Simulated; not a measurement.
# CH4S2Si: single points with varied inputs, part 2 of 2

Gaussian basis; the settings change from run to run. The steps go on from the part before.

### 6 wPBEh/6-31G*

Contents of in.yaml:

```yaml
crystal:
  periodic: [false, false, false]
  atoms:
    - {symbol: C, position_ang: [-0.547533, 0.915155, -0.363138]}
    - {symbol: Si, position_ang: [0.093761, -0.650446, 0.385000]}
    - {symbol: S, position_ang: [2.118315, -0.792234, 0.922870]}
    - {symbol: S, position_ang: [1.339740, -1.908123, -0.743815]}
    - {symbol: H, position_ang: [-1.450138, 0.715181, -0.946259]}
    - {symbol: H, position_ang: [-0.801997, 1.633474, 0.420447]}
    - {symbol: H, position_ang: [0.209482, 1.352008, -1.015494]}
    - {symbol: H, position_ang: [-0.869429, -1.322014, 1.284688]}
basis:
  gaussian: {orbitals: "6-31G*"}
hamiltonian: {xc: {name: wPBEh}}
```

Run with:

```
> dft run in.yaml --threads 2 --pin off --events-out ev --progress --plain --max-ram 4352MiB
```

The log of the run:

```text
Functional definition: wPBEh
  name "wPBEh"
  cite "Heyd, Scuseria & Ernzerhof, J. Chem. Phys. 118, 8207 (2003) doi:10.1063/1.1564060"
  cite "Krukau, Vydrov, Izmaylov & Scuseria, J. Chem. Phys. 125, 224106 (2006) doi:10.1063/1.2404663"
  cite "Heyd & Scuseria, J. Chem. Phys. 120, 7274 (2004) doi:10.1063/1.1668634"
  cite "Ernzerhof & Perdew, J. Chem. Phys. 109, 3313 (1998) doi:10.1063/1.476928"
  cite "Perdew, Burke & Ernzerhof, Phys. Rev. Lett. 77, 3865 (1996) doi:10.1103/PhysRevLett.77.3865"
  parent pbe
  parameter a = 0.25
  parameter omega = 0.11/bohr
  exchange = wpbe_x - a*pbe_x_sr(omega) + a*exact_x_sr(omega)
  correlation = pbe_c
767 factors; integrals over basis functions are off by at most 9.4e-4 eV
100 factors; integrals over basis functions are off by at most 2.7e-7 eV
mean field evaluation 1: about -30635.6559 eV, gradient 3.9e1 eV
mean field evaluation 2: about -30634.3047 eV, gradient 4.3e1 eV
mean field evaluation 4: about -30639.2106 eV, gradient 1.5e0 eV
mean field evaluation 8: about -30639.4536 eV, gradient 1.8e-1 eV
mean field evaluation 16: about -30639.4537 eV, gradient 1.2e-5 eV
mean field -30639.45373804 eV, -1125.9791567055 hartree, gradient 1.2e-5 eV, S^2 0.000000; 0 other end points of the search recorded, 0 dependent functions left out
reference -30639.45376935 eV, -1125.9791578560 hartree; 28, 28 occupied and 52, 52 virtual orbitals, 767 factors
Total energy: -30639.45376935 eV, -1125.9791578560 hartree
```

Run time: 1.4 s. Hardware: 2 threads of Arm Neoverse V2, shared host.

### 7 revPBE0/cc-pVTZ

Options: a grid of angular degree 23, D3(BJ) with three-body dispersion.

Edit in.yaml of step 6 so:

```diff
@@ -12,3 +12,3 @@
 basis:
-  gaussian: {orbitals: "6-31G*"}
-hamiltonian: {xc: {name: wPBEh}}
+  gaussian: {orbitals: cc-pVTZ, final_grid: {core_spheres: 8, valence_spheres: 7, degree: 23}}
+hamiltonian: {xc: {name: revPBE0}, dispersion: d3bjatm}
```

Launched as before.

The log of the run:

```text
Functional definition: revPBE0
  name "revPBE0"
  cite "Zhang & Yang, Phys. Rev. Lett. 80, 890 (1998) doi:10.1103/PhysRevLett.80.890"
  cite "Adamo & Barone, J. Chem. Phys. 110, 6158 (1999) doi:10.1063/1.478522"
  cite "Perdew, Burke & Ernzerhof, Phys. Rev. Lett. 77, 3865 (1996) doi:10.1103/PhysRevLett.77.3865"
  parameter a = 0.25
  parameter kappa = 1.245
  parameter beta = 0.06672455060314922
  exchange = (1 - a)*pbe_x(kappa = kappa, mu = beta*pi^2/3) + a*exact_x
  correlation = pbe_c(beta = beta)
1265 factors; their error is unknown
mean field evaluation 1: about -30643.5852 eV, gradient 4.5e1 eV
mean field evaluation 2: about -30642.2854 eV, gradient 4.7e1 eV
mean field evaluation 4: about -30648.0884 eV, gradient 2.4e0 eV
mean field evaluation 8: about -30648.1045 eV, gradient 2.7e-2 eV
mean field evaluation 16: about -30648.1558 eV, gradient 8.3e-5 eV
mean field -30648.15579534 eV, -1126.2989514125 hartree, gradient 8.3e-5 eV, S^2 0.000000; 0 other end points of the search recorded, 0 dependent functions left out
reference -30648.15582847 eV, -1126.2989526300 hartree; 28, 28 occupied and 160, 160 virtual orbitals, 1265 factors
Total energy: -30648.64162571 eV, -1126.3168053493 hartree
```

It took 1.9 s on 2 threads of Arm Neoverse V2, shared host.

### 8 CAM-B3LYP/STO-3G

Set apart from the defaults: finite nuclei, D3(BJ) with three-body dispersion.

Edit in.yaml of step 7 so:

```diff
@@ -12,3 +12,3 @@
 basis:
-  gaussian: {orbitals: cc-pVTZ, final_grid: {core_spheres: 8, valence_spheres: 7, degree: 23}}
-hamiltonian: {xc: {name: revPBE0}, dispersion: d3bjatm}
+  gaussian: {orbitals: STO-3G, nuclear_model: gaussian}
+hamiltonian: {xc: {name: CAM-B3LYP}, dispersion: d3bjatm}
```

Launched as before.

The log of the run:

```text
Functional definition: CAM-B3LYP
  name "CAM-B3LYP"
  cite "Yanai, Tew & Handy, Chem. Phys. Lett. 393, 51 (2004) doi:10.1016/j.cplett.2004.06.011"
  cite "Iikura, Tsuneda, Yanai & Hirao, J. Chem. Phys. 115, 3540 (2001) doi:10.1063/1.1383587"
  cite "Becke, Phys. Rev. A 38, 3098 (1988) doi:10.1103/PhysRevA.38.3098"
  cite "Lee, Yang & Parr, Phys. Rev. B 37, 785 (1988) doi:10.1103/PhysRevB.37.785"
  cite "Vosko, Wilk & Nusair, Can. J. Phys. 58, 1200 (1980) doi:10.1139/p80-159"
  parameter alpha = 0.19
  parameter beta = 0.46
  parameter omega = 0.33/bohr
  parameter ac = 0.81
  # Exact exchange under (alpha + beta erf(omega r))/r, Becke's under what is left of 1/r.
  exchange = (1 - alpha - beta)*b88_x + beta*b88_x_sr(omega) + alpha*exact_x + beta*exact_x_lr(omega)
  correlation = (1 - ac)*vwn5_c + ac*lyp_c
416 factors; integrals over basis functions are off by at most 2.2e-5 eV
186 factors; integrals over basis functions are off by at most 2.3e-6 eV
mean field evaluation 1: about -30302.8710 eV, gradient 2.0e1 eV
mean field evaluation 2: about -30303.8768 eV, gradient 1.5e1 eV
mean field evaluation 4: about -30304.7871 eV, gradient 3.8e-1 eV
mean field evaluation 8: about -30304.7634 eV, gradient 2.4e-3 eV
mean field -30304.76342888 eV, -1113.6795147050 hartree, gradient 2.7e-5 eV, S^2 0.000000; 0 other end points of the search recorded, 0 dependent functions left out
reference -30304.76351386 eV, -1113.6795178280 hartree; 28, 28 occupied and 8, 8 virtual orbitals, 416 factors
Total energy: -30304.96760196 eV, -1113.6870179274 hartree
```

It took 0.55 s on 2 threads of Arm Neoverse V2, shared host.

### 9 r2SCANh/STO-3G

Set apart from the defaults: charge -1, multiplicity 2, restricted open-shell orbitals, a grid of angular degree 23, D3(BJ) with three-body dispersion.

Edit in.yaml of step 8 so:

```diff
@@ -12,3 +12,5 @@
 basis:
-  gaussian: {orbitals: STO-3G, nuclear_model: gaussian}
-hamiltonian: {xc: {name: CAM-B3LYP}, dispersion: d3bjatm}
+  gaussian: {orbitals: STO-3G, final_grid: {core_spheres: 8, valence_spheres: 7, degree: 23}}
+total_charge: -1
+magnetization: {spin_polarized: false, initial_magnetization: 1}
+hamiltonian: {xc: {name: r2SCANh}, dispersion: d3bjatm}
```

Same command.

The log of the run:

```text
Functional definition: r2SCANh
  name "r2SCANh"
  cite "Bursch, Neugebauer, Ehlert & Grimme, J. Chem. Phys. 156, 134105 (2022) doi:10.1063/5.0086040"
  cite "Furness, Kaplan, Ning, Perdew & Sun, J. Phys. Chem. Lett. 11, 8208 (2020) doi:10.1021/acs.jpclett.0c02405"
  cite "Furness, Kaplan, Ning, Perdew & Sun, J. Phys. Chem. Lett. 11, 9248 (2020) doi:10.1021/acs.jpclett.0c03077"
  parent r2scan
  parameter a = 0.1
  parameter k0 = 0.174
  parameter k1 = 0.065
  parameter a1 = 4.9479
  exchange = (1 - a)*r2scan_x(k0 = k0, k1 = k1, a1 = a1) + a*exact_x
  correlation = r2scan_c
417 factors; integrals over basis functions are off by at most 2.2e-5 eV
mean field evaluation 1: about -30295.7472 eV, gradient 2.6e1 eV
mean field evaluation 2: about -30295.7138 eV, gradient 2.6e1 eV
mean field evaluation 4: about -30298.6454 eV, gradient 7.3e0 eV
mean field evaluation 8: about -30298.9127 eV, gradient 7.9e-2 eV
mean field evaluation 16: about -30155.8834 eV, gradient 1.1e2 eV
mean field -30298.91271256 eV, -1113.4645048459 hartree, gradient 8.1e-5 eV, S^2 0.750000; 2 other end points of the search recorded, 0 dependent functions left out
reference -30298.91271603 eV, -1113.4645049736 hartree; 29, 28 occupied and 7, 8 virtual orbitals, 417 factors
Total energy: -30298.98070728 eV, -1113.4670036059 hartree
```

Run time: 1.4 s. Hardware: 2 threads of Arm Neoverse V2, shared host.

### 10 PBE0-DH/def2-TZVPP

Options: charge +1, multiplicity 2.

Edit in.yaml of step 9 so:

```diff
@@ -12,5 +12,6 @@
 basis:
-  gaussian: {orbitals: STO-3G, final_grid: {core_spheres: 8, valence_spheres: 7, degree: 23}}
-total_charge: -1
-magnetization: {spin_polarized: false, initial_magnetization: 1}
-hamiltonian: {xc: {name: r2SCANh}, dispersion: d3bjatm}
+  gaussian: {orbitals: def2-TZVPP}
+total_charge: 1
+magnetization: {spin_polarized: true, initial_magnetization: 1}
+hamiltonian: {xc: {name: PBE0-DH}}
+output: {forces: true}
```

The command is unchanged.

The log of the run:

```text
Functional definition: PBE0-DH
  name "PBE0-DH"
  cite "Brémond & Adamo, J. Chem. Phys. 135, 024106 (2011) doi:10.1063/1.3604569"
  cite "Perdew, Burke & Ernzerhof, Phys. Rev. Lett. 77, 3865 (1996) doi:10.1103/PhysRevLett.77.3865"
  parameter a = 1/2
  parameter c = 1/8
  exchange = (1 - a)*pbe_x + a*exact_x
  correlation = (1 - c)*pbe_c + c*(mp2_os + mp2_ss)
1214 factors; integrals over basis functions are off by at most 9.0e-4 eV
mean field evaluation 1: about -30622.4821 eV, gradient 3.6e1 eV
mean field evaluation 2: about -30622.7493 eV, gradient 3.6e1 eV
mean field evaluation 4: about -30628.5229 eV, gradient 2.3e0 eV
mean field evaluation 8: about -30628.5576 eV, gradient 2.1e-1 eV
mean field evaluation 16: about -30628.5581 eV, gradient 1.8e-3 eV
mean field evaluation 32: about -30627.2553 eV, gradient 7.2e0 eV
mean field -30628.55811717 eV, -1125.5787500235 hartree, gradient 6.5e-6 eV, S^2 0.764289; 2 other end points of the search recorded, 0 dependent functions left out
16 core orbitals not correlated: weight in the atoms' cores, before any rotation towards them, 1.000 or more for the frozen orbitals, at most 0.000 for the correlated occupied ones
reference -30628.55813694 eV, -1125.5787507501 hartree; 12, 11 occupied and 185, 186 virtual orbitals, 1214 factors
second order -21.14072845 eV of doubles, -0.00000000 eV of singles
the calculation of the forces begins
Total energy: -30631.20072799 eV, -1125.6758641802 hartree
Atom 0 at    -0.547533     0.915155    -0.363138 Å, force     0.432126    -0.206722    -0.064657 eV/Å
Atom 1 at     0.093761    -0.650446     0.385000 Å, force    -2.379190     1.196891     0.310555 eV/Å
Atom 2 at     2.118315    -0.792234     0.922870 Å, force     0.064479    -1.395911    -1.670023 eV/Å
Atom 3 at     1.339740    -1.908123    -0.743815 Å, force     1.506850     0.673078     1.420115 eV/Å
Atom 4 at    -1.450138     0.715181    -0.946259 Å, force     0.105876    -0.060522     0.091754 eV/Å
Atom 5 at    -0.801997     1.633474     0.420447 Å, force     0.047708    -0.140989    -0.029270 eV/Å
Atom 6 at     0.209482     1.352008    -1.015494 Å, force    -0.141422     0.065072     0.023745 eV/Å
Atom 7 at    -0.869429    -1.322014     1.284688 Å, force     0.363573    -0.130896    -0.082219 eV/Å
Dipole moment:    -0.190445     0.103172     0.019918 e Å
```

Run time: 29 s. Hardware: 2 threads of Arm Neoverse V2, shared host; peak memory 1 GiB.

Largest force 2.681 eV/Å, ⟨S²⟩ 0.764.

### 11 The runs in one table

```tsv
level	charge	multiplicity	geometry	functions	energy (eV)	time
revPBE0/aug-cc-pVTZ	0	1	shaken	288	-30648.635	48 s
wB97M-V/def2-TZVP	0	1	relaxed	166	-30650.912	11 s
PBE0/6-31G	0	1	shaken	56	-30622.350	0.8 s
MP2/aug-cc-pVTZ	0	3	shaken	288	-30675.122	1.7 min
wPBEh/6-31G*	0	1	relaxed	80	-30639.454	1.4 s
revPBE0/cc-pVTZ	0	1	relaxed	188	-30648.642	1.9 s
CAM-B3LYP/STO-3G	0	1	relaxed	36	-30304.968	0.55 s
r2SCANh/STO-3G	-1	2	relaxed	36	-30298.981	1.4 s
PBE0-DH/def2-TZVPP	1	2	relaxed	213	-30631.201	29 s
```

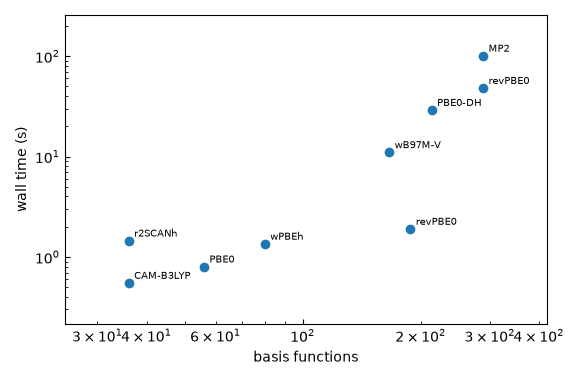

Wall time against the number of basis functions (shared host).

### 12 Results

The summary covers parts 1 to 2.

| quantity | value |
| --- | --- |
| runs | 9 |
| quickest | CAM-B3LYP/STO-3G, 0.55 s |
| slowest | MP2/aug-cc-pVTZ, 1.7 min |
| spread of total energies, same state and geometry | 345.9 eV |

What this shows: MP2/aug-cc-pVTZ took 183 times as long as CAM-B3LYP/STO-3G. The jobs differ in tasks and options as well as level. The totals spread over 346 eV; they can't be compared across methods or bases. At the PBE0-D4/def2-TZVP geometry and in the same state, runs without warnings or point charges leave forces up to 0.17 eV/Å (wB97M-V/def2-TZVP), against 42.8 eV/Å where the atoms were moved.
